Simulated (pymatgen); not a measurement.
# Site occupancy in a powder pattern: Sc for Al in Al₃Ru₂

Al₃Ru₂ (space group I4/mmm, No. 139), a = 3.078 Å and c = 14.286 Å (computed by DFT). Kinematic patterns for neutrons of 2.0775 Å, with 50 % of the Al atoms replaced at random by Sc. Each pattern is scaled to its strongest line.

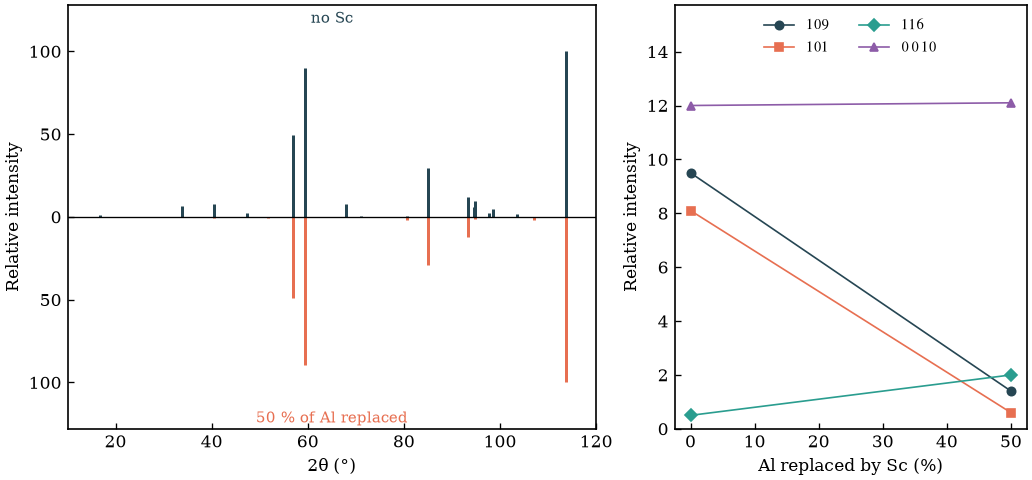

(109) at 94.83° changes most, from 10 % of the strongest line to 1 %. For neutrons Al has a scattering length of 3.4 fm and Sc one of 12.3 fm, so the site's average goes to 7.9 fm. The cell was kept fixed, so the lines stay where they are; in a real solid solution the lattice constants would change too and shift them. The run says nothing on whether this crystal structure is the stable one.

Wall times of the underlying runs (pymatgen, neutron powder pattern, Al3Ru2): 2 runs, 1.2 s each, on 1 thread of Arm Neoverse V2, shared host.
